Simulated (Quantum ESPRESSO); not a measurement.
# Run report: Ga, projected density-of-states run (part 1 of 2)

- system: Ga (slab, 6 atoms in the cell)
- method: Kohn-Sham DFT of a periodic cell, optB88-vdW, PseudoDojo 0.5 SR PBE standard, no spin polarisation (Quantum ESPRESSO 7.5)

The structure derives from an entry of the Crystallography Open Database.

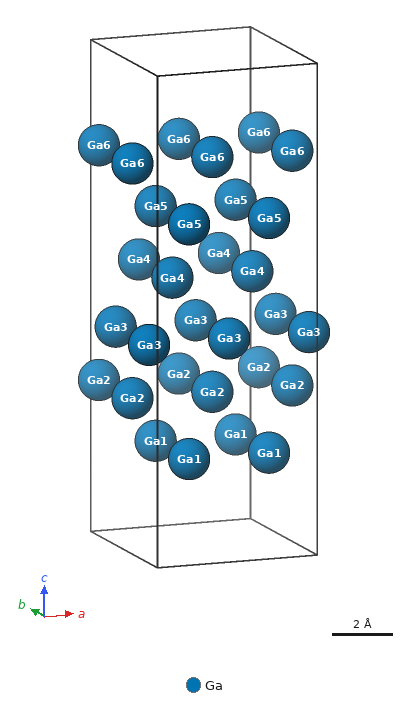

*The structure as given in the input (spheres-only view of the 2 × 2 repeat of the cell, with the vacuum cut short, seen slightly off an axis; atoms are numbered from 1 in the order of the input). An atom can appear more than once, as a periodic image.*

### Results in brief

```json
{"quantity": "outcome", "value": "converged"}
{"quantity": "electrons treated", "value": "78"}
{"quantity": "free energy", "value": "−12503.7270 eV"}
{"quantity": "Fermi energy", "value": "2.965 eV"}
{"quantity": "gap on the k-point mesh", "value": "none (metallic)"}
{"quantity": "largest force (length of the vector)", "value": "0.372 eV/Å"}
{"quantity": "hardware", "value": "2 threads of Arm Neoverse V1, 24 GiB of memory available, shared host"}
{"quantity": "wall time", "value": "22 min (CPU time 42 min)"}
{"quantity": "peak memory", "value": "1.2 GiB"}
```

### Notes

Further notes kept with the run: potentials made for another functional. Notes on the run: negative rho. Points of doubt noted for this run: coarse mesh; potentials made for another functional.

### The input
```
&CONTROL
  calculation = 'scf'
  prefix = 'pwscf'
  outdir = './tmp'
  pseudo_dir = './pseudo'
  tprnfor = .true.
  disk_io = 'low'
/
&SYSTEM
  ibrav = 0
  celldm(1) = 8
  nat = 6
  ntyp = 1
  ecutwfc = 80
  nbnd = 51
  input_dft = 'vdw-df-obk8'
  occupations = 'smearing'
  smearing = 'fd'
  degauss = 0.00734986
/
&ELECTRONS
  conv_thr = 6d-09
  electron_maxstep = 150
  mixing_beta = 0.3
  mixing_mode = 'local-TF'
/
ATOMIC_SPECIES
Ga    69.7230 Ga.upf
CELL_PARAMETERS alat
  0.6850257201768   0.0000000000000   0.0000000000000
  0.0000000000000   0.7488039768830   0.0000000000000
  0.0000000000000   0.0000000000000   5.9130522545756
ATOMIC_POSITIONS crystal
Ga     0.5000000000    0.2500000000    0.2996114639
Ga     0.0000000000    0.7500000000    0.3756097093
Ga     0.0000000000    0.2500000000    0.4620008773
Ga     0.5000000000    0.7500000000    0.5379991227
Ga     0.5000000000    0.2500000000    0.6243902907
Ga     0.0000000000    0.7500000000    0.7003885361
K_POINTS automatic
7 6 1 0 0 0
```

### File nscf.in
```
&CONTROL
  calculation = 'nscf'
  prefix = 'pwscf'
  outdir = './tmp'
  pseudo_dir = './pseudo'
  disk_io = 'low'
/
&SYSTEM
  ibrav = 0
  celldm(1) = 8
  nat = 6
  ntyp = 1
  ecutwfc = 80
  nbnd = 51
  input_dft = 'vdw-df-obk8'
  occupations = 'tetrahedra_opt'
/
&ELECTRONS
  conv_thr = 1d-08
  electron_maxstep = 150
  mixing_beta = 0.3
  mixing_mode = 'local-TF'
  startingwfc = 'random'
/
ATOMIC_SPECIES
Ga    69.7230 Ga.upf
CELL_PARAMETERS alat
  0.6850257201768   0.0000000000000   0.0000000000000
  0.0000000000000   0.7488039768830   0.0000000000000
  0.0000000000000   0.0000000000000   5.9130522545756
ATOMIC_POSITIONS crystal
Ga     0.5000000000    0.2500000000    0.2996114639
Ga     0.0000000000    0.7500000000    0.3756097093
Ga     0.0000000000    0.2500000000    0.4620008773
Ga     0.5000000000    0.7500000000    0.5379991227
Ga     0.5000000000    0.2500000000    0.6243902907
Ga     0.0000000000    0.7500000000    0.7003885361
K_POINTS automatic
11 9 2 0 0 0
```

### File projwfc.in
```
&PROJWFC
  prefix = 'pwscf'
  outdir = './tmp'
  filpdos = 'p'
  Emin = -12
  Emax = 13
  DeltaE = 0.05
/
```

Launch command:
```bash
OMP_NUM_THREADS=1 mpirun -n 2 pw.x -nk 2 -in pw.in > pw.out
OMP_NUM_THREADS=1 mpirun -n 2 pw.x -nk 2 -in nscf.in > nscf.out
OMP_NUM_THREADS=1 mpirun -n 1 projwfc.x -in projwfc.in > projwfc.out
```

### The program's output
```
This program is part of the open-source Quantum ESPRESSO suite
     for quantum simulation of materials; please cite
         "P. Giannozzi et al., J. Phys.:Condens. Matter 21 395502 (2009);
         "P. Giannozzi et al., J. Phys.:Condens. Matter 29 465901 (2017);
         "P. Giannozzi et al., J. Chem. Phys. 152 154105 (2020);
          URL
     in publications or presentations arising from this work. More details at

     IMPORTANT: XC functional enforced from input :
     Exchange-correlation= VDW-DF-OBK8
                           (   1   4  23   0   1   0   0)
     Any further DFT definition will be discarded
     Please, verify this is what you really want

     Message from routine setup:
     using ibrav=0 with symmetry is DISCOURAGED, use correct ibrav instead

     K-points division:     npool     =       2
     Subspace diagonalization in iterative solution of the eigenvalue problem:
     a serial algorithm will be used

     G-vector sticks info
     --------------------
     sticks:   dense  smooth     PW     G-vecs:    dense   smooth      PW
     Sum         837     837    247               150117   150117   23759

     Using Slab Decomposition

     bravais-lattice index     =            0
     lattice parameter (alat)  =       8.0000  a.u.
     unit-cell volume          =    1552.9472 (a.u.)^3
     number of atoms/cell      =            6
     number of atomic types    =            1
     number of electrons       =        78.00
     number of Kohn-Sham states=           51
     kinetic-energy cutoff     =      80.0000  Ry
     charge density cutoff     =     320.0000  Ry
     scf convergence threshold =      6.0E-09
     mixing beta               =       0.3000
     number of iterations used =            8  local-TF  mixing
     Exchange-correlation= VDW-DF-OBK8
                           (   1   4  23   0   1   0   0)

     celldm(1)=   8.000000  celldm(2)=   0.000000  celldm(3)=   0.000000
     celldm(4)=   0.000000  celldm(5)=   0.000000  celldm(6)=   0.000000

     crystal axes: (cart. coord. in units of alat)
               a(1) = (   0.685026   0.000000   0.000000 )
               a(2) = (   0.000000   0.748804   0.000000 )
               a(3) = (   0.000000   0.000000   5.913052 )

     reciprocal axes: (cart. coord. in units 2 pi/alat)
               b(1) = (  1.459799  0.000000  0.000000 )
               b(2) = (  0.000000  1.335463  0.000000 )
               b(3) = (  0.000000  0.000000  0.169117 )

     PseudoPot. # 1 for Ga read from file:
     Ga.upf
     Pseudo is Norm-conserving + core correction, Zval = 13.0
     Generated using ONCVPSP code by D. R. Hamann
     Using radial grid of 1902 points,  6 beta functions with:
                l(1) =   0
                l(2) =   0
                l(3) =   1
                l(4) =   1
                l(5) =   2
                l(6) =   2

     atomic species   valence    mass     pseudopotential
     Ga               13.00    69.72300     Ga( 1.00)

      8 Sym. Ops., with inversion, found ( 6 have fractional translation)

   Cartesian axes

     site n.     atom                  positions (alat units)
         1        Ga     tau(   1) = (   0.3425129   0.1872010   1.7716182  )
         2        Ga     tau(   2) = (   0.0000000   0.5616030   2.2209998  )
         3        Ga     tau(   3) = (   0.0000000   0.1872010   2.7318353  )
         4        Ga     tau(   4) = (   0.3425129   0.5616030   3.1812169  )
         5        Ga     tau(   5) = (   0.3425129   0.1872010   3.6920524  )
         6        Ga     tau(   6) = (   0.0000000   0.5616030   4.1414340  )

     number of k points=    16  Fermi-Dirac smearing, width (Ry)=  0.0073
                       cart. coord. in units 2pi/alat
        k(    1) = (   0.0000000   0.0000000   0.0000000), wk =   0.0476190
        k(    2) = (   0.0000000   0.2225772   0.0000000), wk =   0.0952381
        k(    3) = (   0.0000000   0.4451543   0.0000000), wk =   0.0952381
        k(    4) = (   0.0000000  -0.6677315   0.0000000), wk =   0.0476190
        k(    5) = (   0.2085427   0.0000000   0.0000000), wk =   0.0952381
        k(    6) = (   0.2085427   0.2225772   0.0000000), wk =   0.1904762
        k(    7) = (   0.2085427   0.4451543   0.0000000), wk =   0.1904762
        k(    8) = (   0.2085427  -0.6677315   0.0000000), wk =   0.0952381
        k(    9) = (   0.4170855   0.0000000   0.0000000), wk =   0.0952381
        k(   10) = (   0.4170855   0.2225772   0.0000000), wk =   0.1904762
        k(   11) = (   0.4170855   0.4451543   0.0000000), wk =   0.1904762
        k(   12) = (   0.4170855  -0.6677315   0.0000000), wk =   0.0952381
        k(   13) = (   0.6256282   0.0000000   0.0000000), wk =   0.0952381
        k(   14) = (   0.6256282   0.2225772   0.0000000), wk =   0.1904762
        k(   15) = (   0.6256282   0.4451543   0.0000000), wk =   0.1904762
        k(   16) = (   0.6256282  -0.6677315   0.0000000), wk =   0.0952381

     Dense  grid:   150117 G-vectors     FFT dimensions: (  32,  36, 270)

     Initial potential from superposition of free atoms

     starting charge      77.9840, renormalised to      78.0000

     negative rho (up, down):  1.206E-05 0.000E+00

     %%%%%%%%%%%%%%%%%%%%%%%%%%%%%%%%%%%%%%%%%%%%%%%%%%%%%%%%%%%%%%%%%%%%%%%%
     %                                                                      %
     % You are using vdW-DF, which was implemented by the Thonhauser group. %
     % Please cite the following two papers that made this development      %
     % possible and the two reviews that describe the various versions:     %
     %                                                                      %
     %   T. Thonhauser et al., PRL 115, 136402 (2015).                      %
     %   T. Thonhauser et al., PRB 76, 125112 (2007).                       %
     %   K. Berland et al., Rep. Prog. Phys. 78, 066501 (2015).             %
     %   D.C. Langreth et al., J. Phys.: Condens. Matter 21, 084203 (2009). %
     %                                                                      %
     % If you are calculating stress with vdW-DF, please also cite:         %
     %                                                                      %
     %   R. Sabatini et al., J. Phys.: Condens. Matter 24, 424209 (2012).   %
     %                                                                      %
     %%%%%%%%%%%%%%%%%%%%%%%%%%%%%%%%%%%%%%%%%%%%%%%%%%%%%%%%%%%%%%%%%%%%%%%%

     %%%%%%%%%%%%%%%%%%%%%%%%%%%%%%%%%%%%%%%%%%%%%%%%%%%%%%%%%%%%%%%%%%%%%%%%
     %                                                                      %
     %  vdW-DF NEWS:                                                        %
     %                                                                      %
     %  * vdW-DF3 is now available. DOI: 10.1021/acs.jctc.0c00471           %
     %    use with input_dft = 'vdW-DF3-opt1' or 'vdW-DF3-opt2'             %
     %                                                                      %
     %  * Unscreened and range-separated hybrid vdW-DF-cx functionals       %
     %    DOI: 10.1063/1.4986522 and 10.1088/1361-648X/ac2ad2               %
     %    use with input_dft = 'vdW-DF-cx0'    and 'vdW-DF-ahcx'            %
     %  * Unscreened and range-separated hybrid vdW-DF2-b86r functionals    %
     %    DOI: 10.1063/1.4986522 and DOI: 10.1103/PhysRevX.12.041003        %
     %    use with input_dft = 'vdW-DF2-br0' and 'vdW-DF2-ahbr'             %
     %                                                                      %
     %%%%%%%%%%%%%%%%%%%%%%%%%%%%%%%%%%%%%%%%%%%%%%%%%%%%%%%%%%%%%%%%%%%%%%%%

     Starting wfcs are   54 randomized atomic wfcs

     Self-consistent Calculation

     iteration #  1     ecut=    80.00 Ry     beta= 0.30
     Davidson diagonalization with overlap
     ethr =  1.00E-02,  avg # of iterations =  5.5

     Threshold (ethr) on eigenvalues was too large:
     Diagonalizing with lowered threshold

     Davidson diagonalization with overlap
     c_bands:  1 eigenvalues not converged
     ethr =  2.24E-04,  avg # of iterations =  6.1

     total energy              =    -919.02605710 Ry
     estimated scf accuracy    <       0.18586171 Ry

     iteration #  2     ecut=    80.00 Ry     beta= 0.30
     Davidson diagonalization with overlap
     ethr =  2.38E-04,  avg # of iterations =  1.2

     total energy              =    -918.99374091 Ry
     estimated scf accuracy    <       0.11704091 Ry

     iteration #  3     ecut=    80.00 Ry     beta= 0.30
     Davidson diagonalization with overlap
     ethr =  1.50E-04,  avg # of iterations =  4.3

     total energy              =    -919.00992775 Ry
     estimated scf accuracy    <       0.00725543 Ry

     iteration #  4     ecut=    80.00 Ry     beta= 0.30
     Davidson diagonalization with overlap
     ethr =  9.30E-06,  avg # of iterations =  7.2

     total energy              =    -919.01034044 Ry
     estimated scf accuracy    <       0.00745173 Ry

     iteration #  5     ecut=    80.00 Ry     beta= 0.30
     Davidson diagonalization with overlap
     ethr =  9.30E-06,  avg # of iterations =  1.0

     total energy              =    -919.01117584 Ry
     estimated scf accuracy    <       0.00774390 Ry

     iteration #  6     ecut=    80.00 Ry     beta= 0.30
     Davidson diagonalization with overlap
     ethr =  9.30E-06,  avg # of iterations =  2.8

     total energy              =    -919.01994517 Ry
     estimated scf accuracy    <       0.01007296 Ry

     iteration #  7     ecut=    80.00 Ry     beta= 0.30
     Davidson diagonalization with overlap
     ethr =  9.30E-06,  avg # of iterations =  3.8

     negative rho (up, down):  2.828E-07 0.000E+00

     total energy              =    -919.05673807 Ry
     estimated scf accuracy    <       0.03386112 Ry

     iteration #  8     ecut=    80.00 Ry     beta= 0.30
     Davidson diagonalization with overlap
     ethr =  9.30E-06,  avg # of iterations =  3.3

     total energy              =    -919.00247743 Ry
     estimated scf accuracy    <       0.12909652 Ry

     iteration #  9     ecut=    80.00 Ry     beta= 0.30
     Davidson diagonalization with overlap
     ethr =  9.30E-06,  avg # of iterations =  6.7

     total energy              =    -919.00476890 Ry
     estimated scf accuracy    <       0.01409683 Ry

     iteration # 10     ecut=    80.00 Ry     beta= 0.30
     Davidson diagonalization with overlap
     ethr =  9.30E-06,  avg # of iterations =  4.3

     total energy              =    -919.00802233 Ry
     estimated scf accuracy    <       0.00086730 Ry

     iteration # 11     ecut=    80.00 Ry     beta= 0.30
     Davidson diagonalization with overlap
     ethr =  1.11E-06,  avg # of iterations =  7.8

     negative rho (up, down):  8.485E-05 0.000E+00

     total energy              =    -919.00803950 Ry
     estimated scf accuracy    <       0.00228716 Ry

     iteration # 12     ecut=    80.00 Ry     beta= 0.30
     Davidson diagonalization with overlap
     ethr =  1.11E-06,  avg # of iterations =  8.9

     negative rho (up, down):  1.185E-03 0.000E+00

     total energy              =    -919.00592607 Ry
     estimated scf accuracy    <       0.00368343 Ry

     iteration # 13     ecut=    80.00 Ry     beta= 0.30
     Davidson diagonalization with overlap
     ethr =  1.11E-06,  avg # of iterations =  6.9

     negative rho (up, down):  5.408E-04 0.000E+00

     total energy              =    -919.00700748 Ry
     estimated scf accuracy    <       0.00017328 Ry
```
